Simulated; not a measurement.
# The band structure of Bi₂Te₂Se

Bi₂Te₂Se (space group R3̄m, No. 166), a = 4.307 Å and c = 29.995 Å. The plot shows bands taken from an r²SCAN calculation by the program (a plane-wave cutoff of 500 eV and 6 × 6 × 6 k-points). Dots are the computed points. Zero is the top of the valence band.

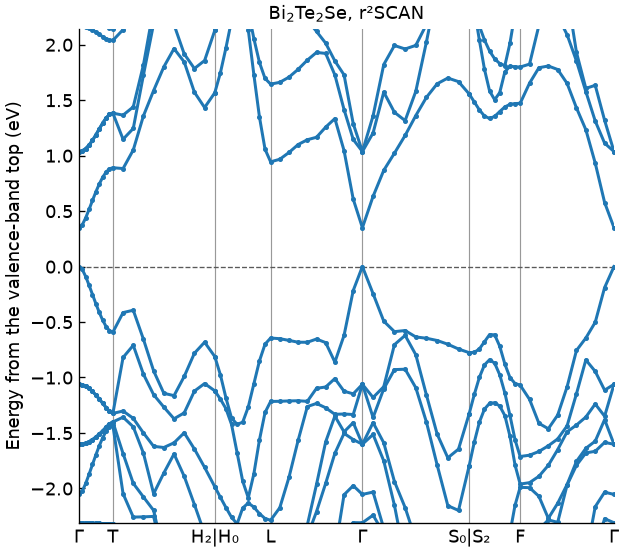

Both band edges lie at Γ on this path. The smallest gap on the path, 0.35 eV, is a vertical one to within 0.01 eV. Spin–orbit coupling is left out; with Bi and Te in the crystal it would split and shift some of these bands, gaps included.

| point | highest filled (eV) | lowest empty (eV) | difference (eV) |
| --- | --- | --- | --- |
| Γ | 0.00 | 0.35 | 0.35 |
| T | −0.59 | 0.89 | 1.48 |
| H₂ | −0.81 | 1.57 | 2.38 |
| H₀ | −0.81 | 1.57 | 2.38 |
| L | −0.64 | 0.94 | 1.59 |
| S₀ | −0.78 | 1.56 | 2.33 |
| S₂ | −0.78 | 1.56 | 2.33 |
| F | −1.07 | 1.47 | 2.54 |

The run (SCF and bands, r2SCAN, Bi2Te2Se, 5 atoms, k-mesh 6×6×6, cutoff 500 eV) took 16 s on 1 × NVIDIA H100 80GB HBM3 (shared by up to 6 runs) with 3 threads of AMD EPYC 7R13 (Zen 3), shared host.
